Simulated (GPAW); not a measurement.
# Angle-resolved view of the (110) face of bcc Rb (4-atom slab), part 2 of 2

Wanted: the bands by layer, the work function or ionisation potential, and valence spectra of the (110) face of bcc Rb (4-atom slab).

GPAW 26.7.0; DFT, PBEsol, PAW datasets of GPAW, plane waves, scalar-relativistic.

So far, work function, upper face (eV): step 2 (relaxing the atoms) 2.28.

### 3. Bands by layer

The main run: bands along the zone's path, each state's share in the top and middle regions, the DOS and the planar potential.

Input file run.py:

```python
import json
import numpy as np
from ase import Atoms
from ase.parallel import paropen
from gpaw import GPAW, PW, FermiDirac, Mixer, MixerDif, setup_paths

setup_paths.insert(0, '.')
atoms = Atoms(['Rb', 'Rb', 'Rb', 'Rb'],
              cell=[[4.854072, 0.0, 0.0], [-6.472097, 4.576463, 0.0], [0.0, 0.0, 27.890001]],
              scaled_positions=[[0.0, 0.0, 0.713159], [0.0, 0.5, 0.571053], [0.0, 0.0, 0.428947], [0.0, 0.5, 0.286841]],
              pbc=(True, True, True))
params = dict(mode=PW(420),
              xc='PBEsol',
              kpts={'size': (14, 14, 1), 'gamma': True},
              occupations=FermiDirac(0.05),
              nbands=-18,
              maxiter=200,
              txt='gs.txt',
              mixer=Mixer(0.05, 8, 80))
atoms.calc = calc = GPAW(**params)
atoms.get_potential_energy()
ef = calc.get_fermi_level()
nk, ns = len(calc.get_ibz_k_points()), calc.get_number_of_spins()
out = dict(free=atoms.get_potential_energy(force_consistent=True), ef=ef, nel=calc.get_number_of_electrons(), cell=atoms.cell[:], frac=atoms.get_scaled_positions(wrap=False),
           eig=[[calc.get_eigenvalues(k, s) for k in range(nk)] for s in range(ns)], forces=atoms.get_forces(apply_constraint=False))
out['v'] = calc.get_electrostatic_potential().mean(axis=(0, 1))
out['site_potential'] = calc.get_atomic_electrostatic_potentials()
dos = calc.dos(shift_fermi_level=False)
e = ef + np.arange(-30, 12, 0.05)
out['e'], out['dos'] = e - ef, dos.raw_dos(e, width=0.15)
kpts = [[0.5, 0.0, 0.0], [0.458333, 0.0, 0.0], [0.416667, 0.0, 0.0], [0.375, 0.0, 0.0], ..., [0.025, 0.025, 0.0]]  # list cut here
bands = calc.fixed_density(kpts=kpts, symmetry='off', txt='bands.txt', convergence={'bands': -4})
out['band_e'] = [[bands.get_eigenvalues(k, s) for k in range(len(kpts))] for s in range(ns)]
bands.write('bands.gpw', mode='all')
with paropen('out.json', 'w') as f:
    json.dump(out, f, default=lambda a: a.tolist())
```

Command:

```bash
$ gpaw-setup -f PBEsol Rb > setup.log
$ OMP_NUM_THREADS=1 mpirun -n 4 gpaw python run.py > run.log
```

Numbers of over 12 decimals in the logs are rounded to 6 here.

The log of the run:

```text
__  _  _
 | _ |_)|_||  |
 |__||  | ||/\| - 26.7.0

units:  Angstrom and eV
cores:  4
OpenMP: True

Versions:

Paths:

Git-hashes:

OMP_NUM_THREADS: 1

Environment variables:
  GPAW_CPUPY:          False
  GPAW_DEBUG:          False
  GPAW_MPI_BACKEND:    cgpaw
  GPAW_MPI_OPTIONS:    None
  GPAW_NO_C_EXTENSION: False
  GPAW_NO_GPU_MPI:     False
  GPAW_TRACE:          False
  GPAW_USE_GPUS:       False

Input parameters:
  mode=PW(ecut=420.0),
  kpts=MonkhorstPack(size=(14, 14, 1), gamma=True),
  maxiter=200,
  mixer=Pulay(name='pulay', nmaxold=8, beta=0.05, weight=80, sigma=0.015, g_ss=None),
  nbands=-18,
  occupations=Occupations(name='fermi-dirac', width=0.05, fixmagmom=False),
  xc=XC(name='PBEsol')

Diagonalizing LCAO Hamiltonian
Converting LCAO to pw mode

               Rb

         Rb

               Rb

         Rb

Atoms  # Å, Bohr magnetons
|   | symbol |         x |        y |         z |    initial magnetic moments |
|---|--------|-----------|----------|-----------|-----------------------------|
| 0 |     Rb |  0.000000 | 0.000000 | 19.890005 | ( 0.0000,  0.0000,  0.0000) |
| 1 |     Rb | -3.236048 | 2.288232 | 15.926669 | ( 0.0000,  0.0000,  0.0000) |
| 2 |     Rb |  0.000000 | 0.000000 | 11.963332 | ( 0.0000,  0.0000,  0.0000) |
| 3 |     Rb | -3.236048 | 2.288232 |  7.999996 | ( 0.0000,  0.0000,  0.0000) |

Unit cell  # Å
| periodic |         x |        y |         z |   lengths |     angles |
|----------|-----------|----------|-----------|-----------|------------|
|      yes |  4.854072 | 0.000000 |  0.000000 |  4.854072 |  90.000000 |
|      yes | -6.472097 | 4.576463 |  0.000000 |  7.926667 |  90.000000 |
|      yes |  0.000000 | 0.000000 | 27.890001 | 27.890001 | 144.735614 |

Number of symmetries: 2
Symmetry operations  # r_c * U_cc + t_c -> r_c
|   | kind |            matrix            |
|---|------|------------------------------|
| 0 |  E   |  1, 0, 0,  0, 1, 0,  0, 0, 1 |
| 1 |  C2  | -1, 0, 0,  0,-1, 0,  0, 0, 1 |

BZ-sampling:
  Number of BZ points: 196
  Number of IBZ points: 100

  Monkhorst-Pack size: [14, 14, 1]
  Monkhorst-Pack shift: [0.035714, 0.035714, 0.0]

K-points  # in reciprocal-cell coordinates
|     |                                coordinates |     weight |
|-----|--------------------------------------------|------------|
|   0 | (  0.00000000,   0.00000000,   0.00000000) | 0.00510204 |
|   1 | (  0.00000000,   0.07142857,   0.00000000) | 0.01020408 |
|   2 | (  0.00000000,   0.14285714,   0.00000000) | 0.01020408 |
|   3 | (  0.00000000,   0.21428571,   0.00000000) | 0.01020408 |
|   4 | (  0.00000000,   0.28571429,   0.00000000) | 0.01020408 |
|   5 | (  0.00000000,   0.35714286,   0.00000000) | 0.01020408 |
|   6 | (  0.00000000,   0.42857143,   0.00000000) | 0.01020408 |
|   7 | (  0.00000000,   0.50000000,   0.00000000) | 0.00510204 |
|   8 | (  0.07142857,  -0.42857143,   0.00000000) | 0.01020408 |
|   9 | (  0.07142857,  -0.35714286,   0.00000000) | 0.01020408 |
| ... |                                            |            |
|  99 | (  0.50000000,   0.50000000,   0.00000000) | 0.00510204 |

Plane wave coefficients: 12172
Cutoff: 420.0 eV

Spin-components: 1 (collinear spins)
Bands:           36
Projectors:      20
Spin-degeneracy: 2
Datatype:        complex128

  Storage: CPU
  Wave functions: 697_017_600 bytes (174_254_400 per core)
  Projectors: 348_508_800 bytes (87_127_200 per core)

Parallelization:
  kpt:    4
  domain: 1
  band:   1

Density:
  Valence electrons: 36.0
  Components: 1
  Grid points: [ 24  40 135]
  Charge: 0.0  # |e|

Potential:
  Grid points: [ 24  40 135]

species:
  Rb:
    name:    Rubidium
    Z:       37.0
    valence: 9
    core:    28
    charge:  0.0  # [|e|]
    compensation charges:
      type: gauss
      rc: 0.38  # [Å]
      lmax: 2
    cutoffs:
      filter: 2.43  # [Å]
      core: 1.99  # [Å]
    projectors
    | kind |    occ | energy [eV] | rcut [Å] |
    |------|--------|-------------|----------|
    |   4s |  2.000 |     -31.891 |    1.376 |
    |   5s |  1.000 |      -2.222 |    1.376 |
    |   4p |  6.000 |     -15.981 |    1.270 |
    |    p |        |      11.231 |    1.270 |
    |    d |        |       0.000 |    1.217 |

    Using partial waves for Rb as LCAO basis

Reference energy: -324211.726879  # eV

eigensolver:
  PPCG
  Converge bands: occupied
  niter=2

density mixing:
  Pulay-Mixer
  Linear mixing parameters: 0.05
  Old densities: 8
  Fourier metric: weight=80, sigma=0.015

occupation numbers:
  Fermi-Dirac:
    width: 0.0500  # eV

poisson solver:
  ecut: 3360.0  # eV

xc functional:
  name: PBEsol with 2 nearest neighbor stencil

Initialization done in: 4.054 s

convergence criteria:
- Maximum [total energy] change in last 3 cyles: 0.0005 eV / valence electron
- Maximum integral of absolute [dens]ity change: 0.0001 electrons / valence electron
- Maximum integral of absolute [eigenst]ate change: 4e-08 eV^2 / valence electron
maximum number of iterations: 200

SCF iterations
|iter     |     time |      energy | eigst |  dens |
|---------|----------|-------------|-------|-------|
|iter:   1|       0s |   -4.245072 | -0.17 |       |
|iter:   2|      11s |   -4.215287 | -2.09 | -1.26 |
|iter:   3|      23s |   -3.870424 | -2.58 | -1.30 |
|iter:   4|      34s |   -3.691723 | -2.58 | -1.49 |
|iter:   5|      45s |   -3.682605 | -3.68 | -1.73 |
|iter:   6|      57s |   -3.683385c| -4.99 | -1.76 |
|iter:   7|      68s |   -3.691981c| -3.58 | -1.81 |
|iter:   8|      80s |   -3.690544c| -4.82 | -2.36 |
|iter:   9|      91s |   -3.690229c| -4.74 | -2.57 |
|iter:  10|     103s |   -3.690245c| -6.68 | -3.09 |
|iter:  11|     115s |   -3.690298c| -6.40 | -3.21 |
|iter:  12|     127s |   -3.690304c| -7.56c| -3.68 |
|iter:  13|     138s |   -3.690303c| -7.94c| -4.00 |
|iter:  14|     151s |   -3.690304c| -7.84c| -4.03c|

Converged in 14 steps
SCF loop duration: 162.507 s (11.608 s/step)
Energy contributions relative to reference atoms: (reference = -324211.726879)

Energy contributions:
  Kinetic:           4.152302
  Coulomb:          -3.478436
  Zero:             -0.119660
  External:          0.000000
  Xc:               -4.228856
  Entropy:          -0.031307
  Spinorbit:         0.000000
  ----------------------------
  Free energy:      -3.705957
  Extrapolated:     -3.690304

dipole moment: (-24.758345, -35.013591, -0.000079)  # |e|*Ang

Fermi level: -0.230
Eigenvalues  # (at kpt = [0.000, 0.000, 0.000])
| band index |      eig [eV] | occ [0-2] |
|------------|---------------|-----------|
|          0 |       -29.243 |     2.000 |
|        ... |               |           |
|         12 |       -13.120 |     2.000 |
|         13 |       -13.109 |     2.000 |
|         14 |       -13.100 |     2.000 |
|         15 |       -13.100 |     2.000 |
|         16 |        -2.121 |     2.000 |
|         17 |        -1.775 |     2.000 |
|         18 |        -1.207 |     2.000 |
|         19 |        -0.514 |     1.993 |
|         20 |         0.488 |     0.000 |
|         21 |         0.886 |     0.000 |
|         22 |         1.460 |     0.000 |
|         23 |         2.165 |     0.000 |
|         24 |         2.226 |     0.000 |
|         25 |         2.422 |     0.000 |
|         26 |         2.595 |     0.000 |
|         27 |         2.926 |     0.000 |
|        ... |               |           |
|         35 |         4.510 |     0.000 |

No gap
No difference between direct/indirect transitions

Forces  # eV/Ang
|       x |       y |        z |
|---------|---------|----------|
| 0.00000 | 0.00000 | -0.01520 |  # Rb   0
| 0.00000 | 0.00000 |  0.00824 |  # Rb   1
| 0.00000 | 0.00000 | -0.00883 |  # Rb   2
| 0.00000 | 0.00000 |  0.01647 |  # Rb   3

Force computation time: 0.762  # s
```

Wall time 5 min (4 MPI ranks of Intel Xeon 6975P-C (Granite Rapids), shared host); 20 min of CPU time.

This step gave:

- free energy: -3.706 eV
- Fermi energy: -0.2296 eV
- work function, upper face: 2.284 eV
- work function, lower face: 2.284 eV
- DOS at the Fermi level: 3.813 states/eV/cell

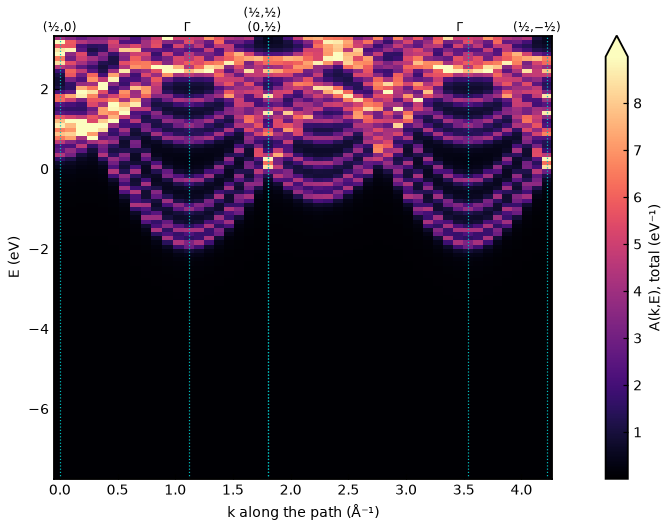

A(k,E), total over k along the path and E. Zero: Fermi level.

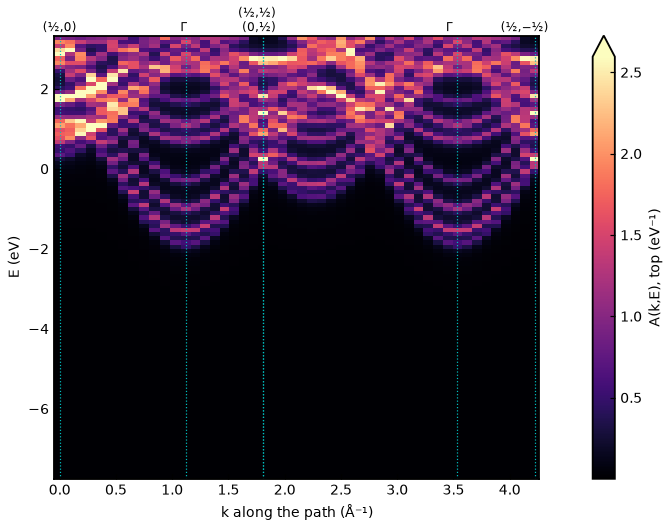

A(k,E), top over k along the path and E. Zero: Fermi level.

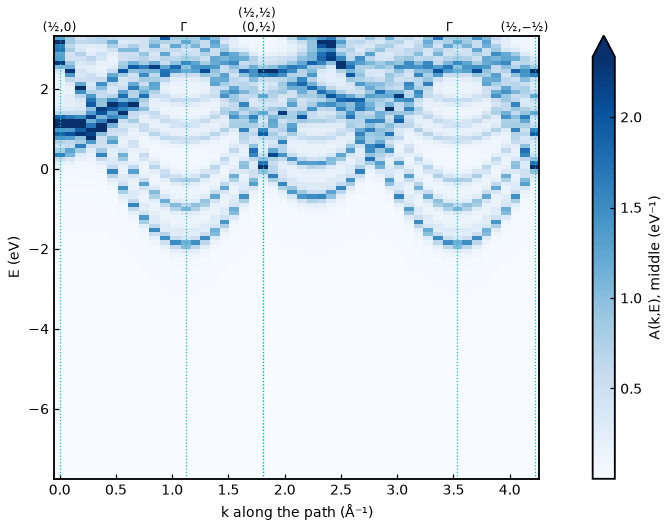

A(k,E), middle over k along the path and E. Zero: Fermi level.

Peaks of A(k,E) at the labelled points: for each region the eleven nearest the zero at most, each over 6 % of that point's highest, and the highest may be left out; weight and spread sum the levels within three half widths or 0.3 eV, so near peaks share levels. Peaks of the spectral function, the first 40 of 112 rows:

| point | weight on | E (eV) | A (1/eV) | weight near the peak | rms spread of levels (eV) |
| --- | --- | --- | --- | --- | --- |
| (½,0) | total | 0.36 | 4.508 | 1 | 0 |
| (½,0) | total | 0.86 | 7.852 | 5 | 0.161 |
| (½,0) | total | 0.9 | 7.841 | 5 | 0.161 |
| (½,0) | total | 1.12 | 10.09 | 5 | 0.153 |
| (½,0) | total | 1.76 | 8.339 | 2 | 0.008 |
| (½,0) | total | 2.66 | 8.319 | 4 | 0.114 |
| (½,0) | total | 2.88 | 10.48 | 6 | 0.188 |
| (½,0) | total | 3.18 | 9.007 | 4 | 0.133 |
| (½,0) | top | 0.36 | 0.745 | 0.151 | 0 |
| (½,0) | top | 0.72 | 1.832 | 0.76 | 0.099 |
| (½,0) | top | 0.92 | 1.855 | 1.256 | 0.171 |
| (½,0) | top | 1.12 | 2.426 | 1.056 | 0.137 |
| (½,0) | top | 1.76 | 3.699 | 0.913 | 0.008 |
| (½,0) | top | 2.64 | 1.982 | 1.097 | 0.117 |
| (½,0) | top | 2.86 | 3.163 | 1.383 | 0.135 |
| (½,0) | top | 3.18 | 1.939 | 0.97 | 0.134 |
| (½,0) | middle | 0.36 | 1.613 | 0.38 | 0 |
| (½,0) | middle | 0.84 | 2.07 | 1.252 | 0.147 |
| (½,0) | middle | 1.12 | 3.427 | 1.536 | 0.157 |
| (½,0) | middle | 1.76 | 0.239 | 0.026 | 0.008 |
| (½,0) | middle | 2.66 | 2.288 | 0.691 | 0.08 |
| (½,0) | middle | 2.98 | 1.751 | 1.097 | 0.115 |
| (½,0) | middle | 3.18 | 3.066 | 1.043 | 0.102 |
| Γ | total | -1.9 | 4.183 | 1 | 0 |
| Γ | total | -1.54 | 4.273 | 1 | 0 |
| Γ | total | -0.98 | 4.166 | 1 | 0 |
| Γ | total | -0.28 | 4.111 | 1 | 0 |
| Γ | total | 0.72 | 4.247 | 1 | 0 |
| Γ | total | 1.12 | 4.295 | 1 | 0 |
| Γ | total | 1.68 | 4.219 | 1 | 0 |
| Γ | total | 2.42 | 7.718 | 3 | 0.11 |
| Γ | total | 2.66 | 5.861 | 4 | 0.169 |
| Γ | total | 2.82 | 5.506 | 2 | 0.086 |
| Γ | total | 3.16 | 5.545 | 3 | 0.115 |
| Γ | top | -1.88 | 0.692 | 0.154 | 0 |
| Γ | top | -1.54 | 1.436 | 0.346 | 0 |
| Γ | top | -0.98 | 1.343 | 0.325 | 0 |
| Γ | top | -0.28 | 0.923 | 0.222 | 0 |
| Γ | top | 0.72 | 1.303 | 0.309 | 0 |
| Γ | top | 1.12 | 1.385 | 0.328 | 0 |

The planar mean, electrostatic potential oscillates, so the rows of the table below give means over windows of 2 Å about each position, cut where the curve ends. Its maxima inside the range that stand out by 2 % of the span (Å: eV): 10.0: 1.88, 13.9: 1.87, 17.9: 1.88. Its minima: 8.0: -8.09, 12.0: -8.03, 15.9: -8.03, 19.9: -8.09.

From the Fermi level. Table of planar mean, electrostatic potential by z; means over each step:

```
z (Å)  planar mean, electrostatic potential (eV)
    0                                       2.28
    2                                       2.28
    4                                       2.25
    6                                       1.54
    8                                      -3.89
   10                                       1.38
   12                                      -3.77
   14                                       1.37
   16                                      -3.76
   18                                       1.36
   20                                      -3.89
   22                                       1.65
   24                                       2.25
   26                                       2.28
```

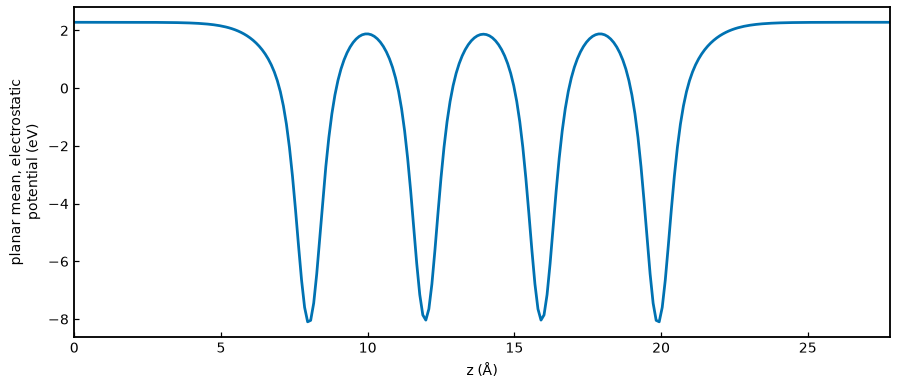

Planar mean, electrostatic potential against z.

The DOS has structure finer than the step of the table below, so its rows give means over 1 eV, whole bins alone (the curve runs from -14.6 to 3 eV). Peaks (eV: height): -13.0: 57.3, 2.7: 11.6.

The DOS by E, zero at the Fermi level; means over each step:

```
E (eV)  DOS (states/eV/cell)
   -14               0.00425
   -13                  24.0
   -12               0.00175
   -11                     0
   -10                     0
    -9                     0
    -8                     0
    -7                     0
    -6                     0
    -5                     0
    -4                     0
    -3                     0
    -2                 0.350
    -1                  2.02
     0                  3.66
     1                  6.81
     2                  8.31
```

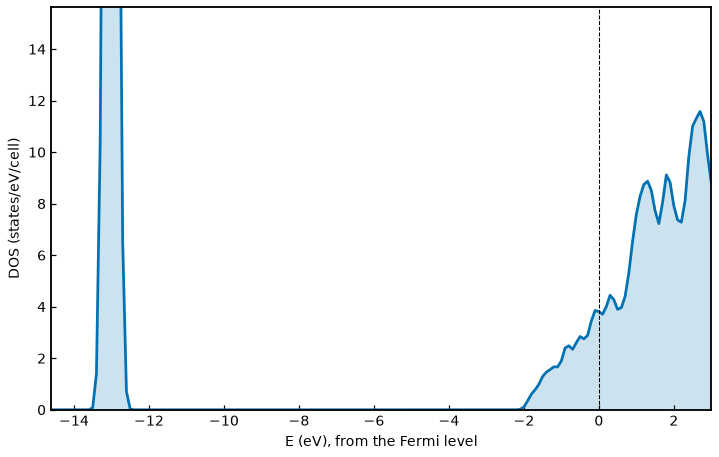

DOS, plotted against E. The peaks of deep states run off the scale.

Electrostatic potential energy averaged over the atom's compensation charge by atom:

| atom | electrostatic potential energy averaged over the atom's compensation charge (eV) |
| --- | --- |
| Rb1 | -102 |
| Rb2 | -102 |
| Rb3 | -102 |
| Rb4 | -102 |

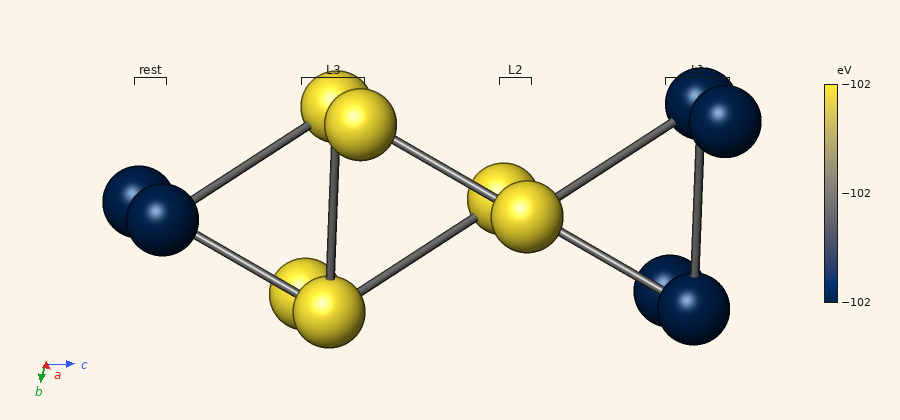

Atoms coloured by electrostatic potential energy averaged over the atom's compensation charge. Some periodic images of atoms are drawn too.

States with weight above 0.08 nearest the zero at (½,0) of the zone, within the window kept, -1.9 to 3.3 eV (levels that the program groups as degenerate share a row):

```csv
E (eV),"weight, total","weight, top","weight, middle"
0.37,1.00,0.15,0.38
0.71,1.00,0.35,0.07
0.84,1.00,0.14,0.40
0.93,1.00,0.27,0.05
1.12,1.00,0.15,0.53
1.13,1.00,0.34,0.21
1.27,1.00,0.15,0.35
1.76,1.00,0.46,0.01
1.77,1.00,0.46,0.02
2.61,1.00,0.30,0.18
```

States with weight above 0.08 nearest the zero at Γ of the zone, within the window kept, -1.9 to 3.3 eV (levels that the program groups as degenerate share a row):

```csv
E (eV),"weight, total","weight, top","weight, middle"
-1.89,1.00,0.15,0.38
-1.55,1.00,0.35,0.05
-0.98,1.00,0.33,0.30
-0.28,1.00,0.22,0.20
0.72,1.00,0.31,0.15
1.12,1.00,0.33,0.13
1.69,1.00,0.18,0.14
2.39,1.00,0.12,0.06
2.46,1.00,0.20,0.20
2.65,1.00,0.18,0.33
```

States with weight above 0.08 nearest the zero at (0,½) of the zone, within the window kept, -1.9 to 3.3 eV (levels that the program groups as degenerate share a row):

```csv
E (eV),"weight, total","weight, top","weight, middle"
0.06,2.00,0.27,0.82
0.27,2.00,0.65,0.11
0.92,2.00,0.64,0.59
1.40,2.00,0.65,0.28
1.81,2.00,0.58,0.28
2.42,2.00,0.28,0.75
2.71,2.00,0.81,0.06
```

States with weight above 0.08 nearest the zero at (½,½) of the zone, within the window kept, -1.9 to 3.3 eV (levels that the program groups as degenerate share a row):

| E (eV) | weight, total | weight, top | weight, middle |
| --- | --- | --- | --- |
| 0.06 | 2.00 | 0.27 | 0.82 |
| 0.27 | 2.00 | 0.65 | 0.11 |
| 0.92 | 2.00 | 0.64 | 0.59 |
| 1.40 | 2.00 | 0.65 | 0.28 |
| 1.81 | 2.00 | 0.58 | 0.28 |
| 2.42 | 2.00 | 0.28 | 0.75 |
| 2.71 | 2.00 | 0.81 | 0.06 |

The largest force component on a free atom is 0.016 eV/Å, so the atoms are at rest for these settings too.

### 4. Results

```
work function : 2.28 eV
```

The Fermi level of the (110) face of bcc Rb (4-atom slab) lies 2.28 eV below the vacuum. Small or evenly spaced maxima in the DOS and spectra can be ripples of the k-mesh or the slab's few quantum-well levels. The slab's own atoms span 11.9 Å, so bulk bands appear as a few quantum-well levels, and states of the two faces can mix.

[Logs are printed without paths, hosts, clocks, repeated set-up lines and the standing remarks that a program may print on its own settings, such as how far it seeks lower states.]

[Hosts, paths, dates, database ids (printed as entryN), source tags and the programs' standing remarks are cut or masked in the printed files.]

[Maps of the electrostatic potential energy from the unnamed code leave out the sawtooth potential of an applied field or a dipole correction, so their vacuum need not be flat; work functions include it.]
